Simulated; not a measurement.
# Mo16S: geometry relaxation (part 1 of 3)

Mo16S (slab, 17 atoms in the cell), computed with DFT, PBE, plane waves, PAW, PAW set soft_1, spin-polarised.

The structure derives from an entry of the Crystallography Open Database. Some settings of this run were made unusual or wrong on purpose. The input holds or restrains some coordinates. Forces given for the steps count only the free coordinates. Figures and captions count atoms from 1; the log counts them from 0 in places.

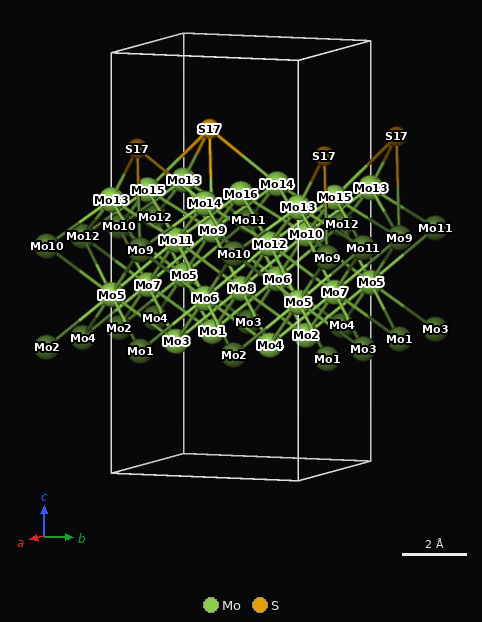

Figure 1. The structure as given in the input (ball-and-stick view of the cell of the calculation, with the vacuum cut short, seen slightly off an axis; neighbours outside the cell are drawn fainter; atoms are numbered from 1 in the order of the input). An atom can appear more than once, as a periodic image.

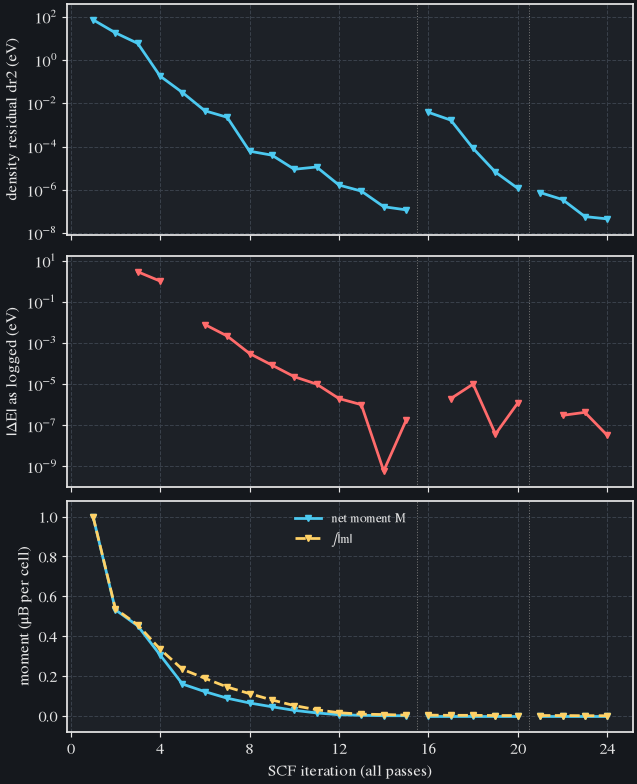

Figure 2. Convergence of the self-consistent field: density residual dr2, size of the energy change and magnetic moment against the SCF iteration. The dotted lines part the SCF passes of the relaxation: geometry steps, rejected trials and re-solves on a re-selected basis. The passes take 15, 5 and 4 iterations. The net moment goes from 1.0 to 0.0 μB per cell, and ∫|m| falls to zero.

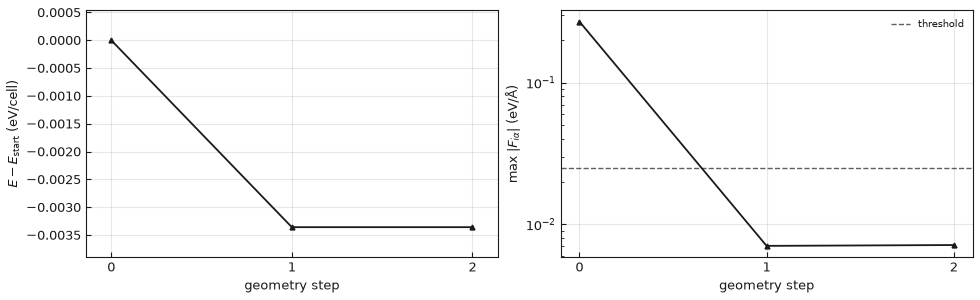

Figure 3. Progress of the restrained relaxation, step by step (the first geometry is step 0 here and step 1 in the log).

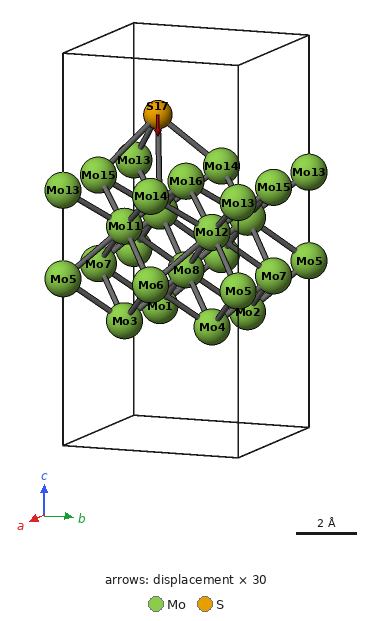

Figure 4. The starting structure with the displacements as red arrows, magnified 30 times (ball-and-stick view of the cell of the calculation, with the vacuum cut short, seen slightly off an axis). The atom that moves furthest is S17 (0.025 Å). Mo stays in place. The cell doesn't change. Among the contacts that change: Mo9–S17 3.244 → 3.220 Å, Mo13–S17 2.252 → 2.232 Å, Mo14–S17 2.751 → 2.735 Å, Mo15–S17 3.173 → 3.159 Å. The energy falls by 3.4 meV per cell of the calculation in 2 geometry steps. The largest force component goes from 0.27 to 0.0072 eV/Å. (Atoms are counted from 1 in the order of the input.)

These pictures come from the run below.

The input:
```yaml
crystal:
  lattice:
    - [6.320935748, 0.0, 0.0]
    - [0.0, 6.320935748, 0.0]
    - [0.0, 0.0, 20.0883894757]
  atoms:
    - { symbol: Mo, position: [0.25, 0.25, 0.1991199944] }
    - { symbol: Mo, position: [0.25, 0.75, 0.1991199944] }
    - { symbol: Mo, position: [0.75, 0.25, 0.1991199944] }
    - { symbol: Mo, position: [0.75, 0.75, 0.1991199944] }
    - { symbol: Mo, position: [0.0, 0.0, 0.2777840375] }
    - { symbol: Mo, position: [0.0, 0.5, 0.2777840375] }
    - { symbol: Mo, position: [0.5, 0.0, 0.2777840375] }
    - { symbol: Mo, position: [0.5, 0.5, 0.2777840375] }
    - { symbol: Mo, position: [0.25, 0.25, 0.3589730511] }
    - { symbol: Mo, position: [0.25, 0.75, 0.3589730511] }
    - { symbol: Mo, position: [0.75, 0.25, 0.3589730511] }
    - { symbol: Mo, position: [0.75, 0.75, 0.3589730511] }
    - { symbol: Mo, position: [0.0, 0.0, 0.4275300161] }
    - { symbol: Mo, position: [0.0, 0.5, 0.4275300161] }
    - { symbol: Mo, position: [0.5, 0.0, 0.4275300161] }
    - { symbol: Mo, position: [0.5, 0.5, 0.4275300161] }
    - { symbol: S, position: [0.125, 0.1875, 0.5143605802] }
basis:
  ecutwfc: 420
kpoints:
  mp_grid: { grid: [4, 4, 1] }
hamiltonian:
  xc: pbe
  pseudopotentials: { kind: paw, paw: { folder: soft_1 } }
scf:
  occupations: { method: gaussian, width: 0.1 }
  max_iter: 60
output:
  forces: true
  eigenvalues: true
relax:
  adjacent_minimum: "off"
  f_tol: 0.025
  max_steps: 16
  constraints:
    - { sites: [0, 1, 2, 3, 4, 5, 6, 7, 8, 9, 10, 11, 12, 13, 14, 15] }
    - { sites: [16], fix: xy }
efield:
  axis: 3
  dipole_correction: true
  ramp_width: 0.04
magnetization:
  spin_polarized: true
  initial_magnetization: 1
```

Command:
```bash
dft run input.yaml --threads 4 --pin off --max-ram 12288MiB --backend cpu --events-out ev --progress --plain --runs-dir out
```

Log:
```
The last accepted step is kept in [file] (removed where the run ends without a failure and the disk answers)
Engine: dft, aarch64-unknown-linux-gnu
Pseudopotentials: kind: paw
Pseudopotential: Mo, paw, valence charge 14, recommended cutoff 420 eV (normal), [file]
Pseudopotential: S, paw, valence charge 6, recommended cutoff 420 eV (normal), [file]
Functional definition: PBE
  parameter kappa = 0.804
  parameter beta = 0.06672455060314922
  exchange = pbe_x(kappa = kappa, mu = beta*pi^2/3)
  correlation = pbe_c(beta = beta)
Crystal: 17 atoms, lattice volume = 802.616 Å³
Basis set: ecut = 420 eV, 15663 PW (Γ), exchange–correlation on 90×90×270 points (8 copies of the dense FFT grid, shifted against one another)
Bands: 139, of which v1, the nominal top of the filled ones, is band 115 counted from 1 (114 counted from 0)
Symmetry: 1 space group operations
k-points: 10 of 16 (time reversal used)
Non-local potential: Mo, projectors of the file, l = 0: 3, l = 1: 2, l = 2: 2, l = 3: 1
Non-local potential: S, projectors of the file, l = 0: 2, l = 1: 2, l = 2: 1
PAW form: soft (Blöchl's): semilocal exchange-correlation on the pseudo side does not see the compensation charge
PAW one-centre angular grid: Mo, 590 points (default); XC on 64 Gauss nodes
PAW one-centre angular grid: S, 110 points (default); XC on 64 Gauss nodes
Initial density: superposition of atomic densities (neutral atoms: chi_scale 0, normalization atom)
Starting moments: Σ|m| = 1 μB on 17 of 17 sites
Initial wavefunctions: pseudopotential atomic-orbital guess
Functional: x = pbe(κ = 0.804, μ = 0.2195149727645171), c = pbe(β = 0.06672455060314922)
SCF iter   1: F=—  HF=-80200.966755 eV  |F-HF|=—  |Δ(HF+E_count)|=         —  Δρ=2.88e-2 (↑2.87e-2 ↓2.88e-2)  dr2=7.21e1  dr2_m=3.83e-3  M=1.000 μB ∫|m|=1.000 μB  β_m=1.00  ethr=3.10e-3  p=-0.000 e·Å  D=-7.63e-7 V/Å  ΔV_dip=0.00 eV  dr2_dipole=6.86e-1  V_vac-E_F(+/−)=6.29/6.29 eV  ⟨swp⟩=9.5  Hψ=13908  notcnv=0
Mixer restart at iter 1: flushing history
efield: sawtooth ramp at fractional position 0.8367 (placed from the atoms, in the widest stretch of the axis that holds none; the zero of the levels goes with the place), width 0.0400; the density the first Hamiltonian is built on has a dipole p = -0.000 e·Å; the dipole correction subtracts the counter field D = -7.63e-7 V/Å, which shifts the + side's vacuum level by +0.00 eV against the − side's; the planar-averaged density in the ramp window peaks in size at 5.5e-7 e/Å³
preconditioner: auto → LDOS  [metal: Δε(μ)=0.020 eV  Ē_g=4.361 eV  σ=0.100 eV  W_gap=0.11  n_scr=138 (ndim 8)  ℏωp=13.2 eV  f_vac=0.555  D(μ)=13.12/eV (n_scr^D=74)]
spin=Collinear: LDOS preconditioning applied to the charge; magnetization (m = ρ↑ − ρ↓) channel mixes plain (no charge-response kernel on spin).
SCF iter   2: F=—  HF=-80188.471211 eV  |F-HF|=—  |Δ(HF+E_count)|=         —  Δρ=1.66e-2 (↑1.66e-2 ↓1.63e-2)  dr2=1.80e1  dr2_m=2.86e-3  M=0.532 μB ∫|m|=0.537 μB  β_m=0.30  ethr=3.10e-3  p=-0.060 e·Å  D=-1.35e-2 V/Å  ΔV_dip=0.27 eV  dr2_dipole=3.14e-1  V_vac-E_F(+/−)=5.55/5.28 eV  ⟨swp⟩=3.2  Hψ=5740  notcnv=0  defer=291
Mixer restart at iter 2: flushing history
density mixer auto → msr1: a metal under ldos (density of states about μ 1.86 of a free-electron gas's, 138 screened modes)
SCF iter   3: F=—  HF=-80185.583723 eV  |F-HF|=—  |Δ(HF+E_count)|=    2.89e0  Δρ=1.08e-2 (↑1.08e-2 ↓1.05e-2)  dr2=5.83e0  dr2_m=2.32e-3  M=0.451 μB ∫|m|=0.456 μB  β_m=0.50  ethr=3.10e-3  p=-0.093 e·Å  D=-2.09e-2 V/Å  ΔV_dip=0.42 eV  dr2_dipole=1.34e-1  V_vac-E_F(+/−)=5.18/4.76 eV  ⟨swp⟩=2.1  Hψ=3589  notcnv=0  defer=291
SCF iter   4: F=—  HF=-80184.562488 eV  |F-HF|=—  |Δ(HF+E_count)|=    1.02e0  Δρ=2.79e-3 (↑2.79e-3 ↓2.77e-3)  dr2=1.79e-1  dr2_m=6.61e-4  M=0.305 μB ∫|m|=0.334 μB  β_m=0.61  ethr=2.54e-3  p=-0.186 e·Å  D=-4.18e-2 V/Å  ΔV_dip=0.84 eV  dr2_dipole=1.53e-2  V_vac-E_F(+/−)=4.76/3.92 eV  ⟨swp⟩=2.6  Hψ=4325  notcnv=0  defer=293
SCF iter   5: F=—  HF=-80184.615506 eV  |F-HF|=—  |Δ(HF+E_count)|=         —  Δρ=9.48e-4 (↑9.48e-4 ↓9.15e-4)  dr2=3.12e-2  dr2_m=6.32e-4  M=0.159 μB ∫|m|=0.233 μB  β_m=0.61  ethr=7.76e-5  p=-0.183 e·Å  D=-4.12e-2 V/Å  ΔV_dip=0.83 eV  dr2_dipole=2.40e-3  V_vac-E_F(+/−)=4.68/3.85 eV  ⟨swp⟩=2.4  Hψ=4366  notcnv=0  defer=289
SCF iter   6: F=—  HF=-80184.623384 eV  |F-HF|=—  |Δ(HF+E_count)|=   7.88e-3  Δρ=3.71e-4 (↑3.71e-4 ↓3.34e-4)  dr2=4.48e-3  dr2_m=2.30e-4  M=0.121 μB ∫|m|=0.188 μB  β_m=0.71  ethr=1.35e-5  p=-0.182 e·Å  D=-4.10e-2 V/Å  ΔV_dip=0.82 eV  dr2_dipole=9.81e-4  V_vac-E_F(+/−)=4.65/3.82 eV  ⟨swp⟩=2.0  Hψ=3887  notcnv=0  defer=289
SCF iter   7: F=—  HF=-80184.625557 eV  |F-HF|=—  |Δ(HF+E_count)|=   2.17e-3  Δρ=2.23e-4 (↑1.84e-4 ↓2.23e-4)  dr2=2.24e-3  dr2_m=9.20e-5  M=0.088 μB ∫|m|=0.144 μB  β_m=0.66  ethr=1.95e-6  p=-0.177 e·Å  D=-3.98e-2 V/Å  ΔV_dip=0.80 eV  dr2_dipole=3.42e-5  V_vac-E_F(+/−)=4.63/3.83 eV  ⟨swp⟩=3.3  Hψ=5094  notcnv=0  defer=289
SCF iter   8: F=—  HF=-80184.625863 eV  |F-HF|=—  |Δ(HF+E_count)|=   3.06e-4  Δρ=9.10e-5 (↑7.94e-5 ↓9.10e-5)  dr2=6.07e-5  dr2_m=4.38e-5  M=0.064 μB ∫|m|=0.111 μB  β_m=0.83  ethr=9.76e-7  p=-0.175 e·Å  D=-3.95e-2 V/Å  ΔV_dip=0.79 eV  dr2_dipole=1.32e-7  V_vac-E_F(+/−)=4.62/3.83 eV  ⟨swp⟩=2.0  Hψ=3799  notcnv=0  defer=289
SCF iter   9: F=—  HF=-80184.625947 eV  |F-HF|=—  |Δ(HF+E_count)|=   8.38e-5  Δρ=6.23e-5 (↑6.23e-5 ↓5.26e-5)  dr2=3.98e-5  dr2_m=2.04e-5  M=0.045 μB ∫|m|=0.079 μB  β_m=0.90  ethr=2.64e-8  p=-0.175 e·Å  D=-3.94e-2 V/Å  ΔV_dip=0.79 eV  dr2_dipole=2.22e-6  V_vac-E_F(+/−)=4.62/3.83 eV  ⟨swp⟩=3.0  Hψ=5587  notcnv=0  defer=289
SCF iter  10: F=—  HF=-80184.625970 eV  |F-HF|=—  |Δ(HF+E_count)|=   2.28e-5  Δρ=3.37e-5 (↑3.37e-5 ↓3.33e-5)  dr2=8.87e-6  dr2_m=7.35e-6  M=0.027 μB ∫|m|=0.051 μB  β_m=0.95  ethr=1.73e-8  p=-0.174 e·Å  D=-3.93e-2 V/Å  ΔV_dip=0.79 eV  dr2_dipole=1.58e-7  V_vac-E_F(+/−)=4.62/3.83 eV  ⟨swp⟩=3.1  Hψ=5614  notcnv=0  defer=289
SCF iter  11: F=—  HF=-80184.625980 eV  |F-HF|=—  |Δ(HF+E_count)|=   9.97e-6  Δρ=2.37e-5 (↑1.80e-5 ↓2.37e-5)  dr2=1.13e-5  dr2_m=2.27e-6  M=0.014 μB ∫|m|=0.030 μB  β_m=0.90  ethr=3.85e-9  p=-0.174 e·Å  D=-3.93e-2 V/Å  ΔV_dip=0.79 eV  dr2_dipole=1.74e-7  V_vac-E_F(+/−)=4.62/3.83 eV  ⟨swp⟩=3.2  Hψ=5982  notcnv=0  defer=289
SCF iter  12: F=—  HF=-80184.625982 eV  |F-HF|=—  |Δ(HF+E_count)|=   1.97e-6  Δρ=9.94e-6 (↑9.94e-6 ↓8.65e-6)  dr2=1.65e-6  dr2_m=4.95e-7  M=0.005 μB ∫|m|=0.015 μB  β_m=0.95  ethr=3.85e-9  p=-0.174 e·Å  D=-3.93e-2 V/Å  ΔV_dip=0.79 eV  dr2_dipole=2.36e-11  V_vac-E_F(+/−)=4.62/3.83 eV  ⟨swp⟩=2.5  Hψ=4992  notcnv=0  defer=289
SCF iter  13: F=—  HF=-80184.625983 eV  |F-HF|=—  |Δ(HF+E_count)|=   9.96e-7  Δρ=5.84e-6 (↑5.84e-6 ↓5.44e-6)  dr2=8.70e-7  dr2_m=1.62e-7  M=0.002 μB ∫|m|=0.008 μB  β_m=0.88  ethr=7.19e-10  p=-0.174 e·Å  D=-3.93e-2 V/Å  ΔV_dip=0.79 eV  dr2_dipole=1.63e-8  V_vac-E_F(+/−)=4.62/3.83 eV  ⟨swp⟩=3.0  Hψ=5546  notcnv=0  defer=289
SCF iter  14: F=—  HF=-80184.625983 eV  |F-HF|=—  |Δ(HF+E_count)|=  5.97e-10  Δρ=2.79e-6 (↑2.79e-6 ↓2.55e-6)  dr2=1.65e-7  dr2_m=4.21e-8  M=0.000 μB ∫|m|=0.006 μB  β_m=0.94  ethr=3.78e-10  p=-0.174 e·Å  D=-3.93e-2 V/Å  ΔV_dip=0.79 eV  dr2_dipole=4.81e-9  V_vac-E_F(+/−)=4.62/3.83 eV  ⟨swp⟩=13.7  Hψ=13828  notcnv=0
SCF iter  15: F=-80184.625983 eV  HF=-80184.625983 eV  |F-HF|=9.34e-8  |Δ(HF+E_count)|=   1.71e-7  Δρ=1.69e-6 (↑1.59e-6 ↓1.69e-6)  dr2=1.18e-7  dr2_m=9.16e-9  M=0.000 μB ∫|m|=0.003 μB  ethr=7.18e-11  p=-0.174 e·Å  D=-3.93e-2 V/Å  ΔV_dip=0.79 eV  dr2_dipole=1.62e-9  V_vac-E_F(+/−)=4.62/3.83 eV  ⟨swp⟩=2.0  Hψ=4995  notcnv=0
WARN: the starting moments were not kept: the SCF closed with an absolute magnetisation of 2.7e-3 μB, where they sum to 1 μB in size (17 sites). That is at most 0.1 of that sum. Measured as dr2_m measures the in/out step, that magnetisation stands 1.5e-7 eV from none, at or under the dr2_threshold of 1.6e-5 eV: it is no larger than a step whose dr2_m would equal this threshold. The system may hold no moment; this SCF shows only that its start led to no more than that. To try another start: raise the starting moments (crystal.atoms[].spin, magnetization.per_species, magnetization.initial_magnetization, or on a non-collinear deck that types none of these the spinor_matrix: blocks that start its atoms; where the total moment is fixed, keep their sum and leave initial_magnetization as it is; typed ones take the place of any that the run laid by itself, positive ones on a crystal's lanthanoids without a Hubbard term where scf.initial_density.shell_occupations: [] is typed) or, if the notice of its spin-set hold's release reads "site moments contracting" or "site moments show no strong build", lengthen the hold (scf.mixing.spin_hold: { on: { confirm: 4 } }). Each may lead to a state that holds a moment. A second SCF, from the converged charge density, with the starting moments and any scf.initial_density.shell_occupations laid on it anew, would have followed, and was not run: the deck does not ask for one (magnetization.retry_lost_moments is false, the default). To let it run, set magnetization.retry_lost_moments: true and run the deck again, where that key's refused combinations let it; where memory then withholds it, that run's warning says so.
SCF 1 converged in 15 iterations: F = -80184.625983 eV  dr2 = 1.18e-7
  greatest PAW one-centre occupation: 0.999 electrons in one spin orbital (limit 2), on the Mo atom at site 11 (counted from 0), in its partial waves of l = 0
relax step   1: F+E_penalty+E_count = -80184.62598292 eV  Δ(F+E_penalty+E_count) = +0.000e0 eV  max|allowed force component| = 2.705e-1 eV/Å  Δτ_max = 0.0000 Å  (15 SCF iters, dr2 threshold 1.56e-5 eV, accepted)
Initial density: handed on by an earlier stage of this run
Starting moments: Σ|m| = 1 μB on 17 of 17 sites; this step starts from the density that it was given
Initial wavefunctions: those handed on with the density
iter 1 solved again at ethr=1.69e-6 eV; its pass at ethr=3.10e-3 eV (dr2=3.89e-3 eV) is discarded
SCF iter   1: F=—  HF=-80184.629353 eV  |F-HF|=—  |Δ(HF+E_count)|=         —  Δρ=1.96e-4 (↑1.91e-4 ↓1.96e-4)  dr2=3.80e-3  dr2_m=5.84e-7  M=-0.000 μB ∫|m|=0.003 μB  β_m=0.36  ethr=1.69e-6  p=-0.174 e·Å  D=-3.93e-2 V/Å  ΔV_dip=0.79 eV  dr2_dipole=1.48e-3  V_vac-E_F(+/−)=4.61/3.82 eV  ⟨swp⟩=3.0  Hψ=8417  notcnv=0  defer=20
efield: sawtooth ramp at fractional position 0.8367 (handed on by an earlier solve), width 0.0400; the density the first Hamiltonian is built on has a dipole p = -0.174 e·Å; the dipole correction subtracts the counter field D = -3.93e-2 V/Å, which shifts the + side's vacuum level by +0.79 eV against the − side's; the planar-averaged density in the ramp window peaks in size at 6.4e-6 e/Å³
preconditioner: auto → LDOS  [metal: Δε(μ)=0.030 eV  Ē_g=3.787 eV  σ=0.100 eV  W_gap=0.17  n_scr=66 (ndim 8)  ℏωp=13.2 eV  f_vac=0.566  D(μ)=15.74/eV (n_scr^D=92)]
spin=Collinear: LDOS preconditioning applied to the charge; magnetization (m = ρ↑ − ρ↓) channel mixes plain (no charge-response kernel on spin).
SCF iter   2: F=—  HF=-80184.629351 eV  |F-HF|=—  |Δ(HF+E_count)|=   1.96e-6  Δρ=1.24e-4 (↑1.21e-4 ↓1.24e-4)  dr2=1.66e-3  dr2_m=2.91e-7  M=0.000 μB ∫|m|=0.002 μB  β_m=0.48  ethr=1.65e-6  p=-0.172 e·Å  D=-3.87e-2 V/Å  ΔV_dip=0.78 eV  dr2_dipole=6.69e-4  V_vac-E_F(+/−)=4.60/3.82 eV  ⟨swp⟩=2.0  Hψ=3076  notcnv=0  defer=20
density mixer auto → msr1: a metal under ldos (density of states about μ 2.18 of a free-electron gas's, 138 screened modes)
SCF iter   3: F=—  HF=-80184.629341 eV  |F-HF|=—  |Δ(HF+E_count)|=   1.00e-5  Δρ=2.91e-5 (↑2.91e-5 ↓2.88e-5)  dr2=8.20e-5  dr2_m=2.86e-8  M=0.000 μB ∫|m|=0.002 μB  β_m=0.55  ethr=7.22e-7  p=-0.168 e·Å  D=-3.78e-2 V/Å  ΔV_dip=0.76 eV  dr2_dipole=2.43e-5  V_vac-E_F(+/−)=4.59/3.83 eV  ⟨swp⟩=2.0  Hψ=3806  notcnv=0  defer=20
SCF iter   4: F=—  HF=-80184.629341 eV  |F-HF|=—  |Δ(HF+E_count)|=   3.68e-8  Δρ=1.02e-5 (↑1.02e-5 ↓1.02e-5)  dr2=6.53e-6  dr2_m=6.09e-9  M=0.000 μB ∫|m|=0.001 μB  β_m=0.56  ethr=3.56e-8  p=-0.167 e·Å  D=-3.77e-2 V/Å  ΔV_dip=0.76 eV  dr2_dipole=1.33e-6  V_vac-E_F(+/−)=4.58/3.83 eV  ⟨swp⟩=2.2  Hψ=3824  notcnv=0  defer=20
SCF iter   5: F=-80184.629342 eV  HF=-80184.629342 eV  |F-HF|=1.89e-8  |Δ(HF+E_count)|=   1.21e-6  Δρ=4.95e-6 (↑4.95e-6 ↓4.79e-6)  dr2=1.16e-6  dr2_m=1.47e-9  M=0.000 μB ∫|m|=0.001 μB  ethr=1.99e-9  p=-0.167 e·Å  D=-3.76e-2 V/Å  ΔV_dip=0.76 eV  dr2_dipole=2.57e-10  V_vac-E_F(+/−)=4.58/3.83 eV  ⟨swp⟩=10.5  Hψ=12488  notcnv=0
the starting moments were not kept: the SCF closed with an absolute magnetisation of 1.1e-3 μB, where they sum to 1 μB in size (17 sites). That is at most 0.1 of that sum. Measured as dr2_m measures the in/out step, that magnetisation stands 2.4e-8 eV from none, at or under the dr2_threshold of 4.6e-6 eV: it is no larger than a step whose dr2_m would equal this threshold.
SCF 2 converged in 5 iterations: F = -80184.629342 eV  dr2 = 1.16e-6
relax step   2: F+E_penalty+E_count = -80184.62934178 eV  Δ(F+E_penalty+E_count) = -3.359e-3 eV  max|allowed force component| = 7.057e-3 eV/Å  Δτ_max = 0.0253 Å  (5 SCF iters, dr2 threshold 4.57e-6 eV, accepted)
iter 1 solved again at ethr=3.23e-10 eV; its pass at ethr=3.10e-3 eV (dr2=7.43e-7 eV) is discarded
```

Cost: the run behind this (17 atoms in its input) needed 2.9 min of wall time on 4 threads of Arm Neoverse V2, with a peak memory of 3.1 GiB. The host was shared with other jobs. The program was a development build.
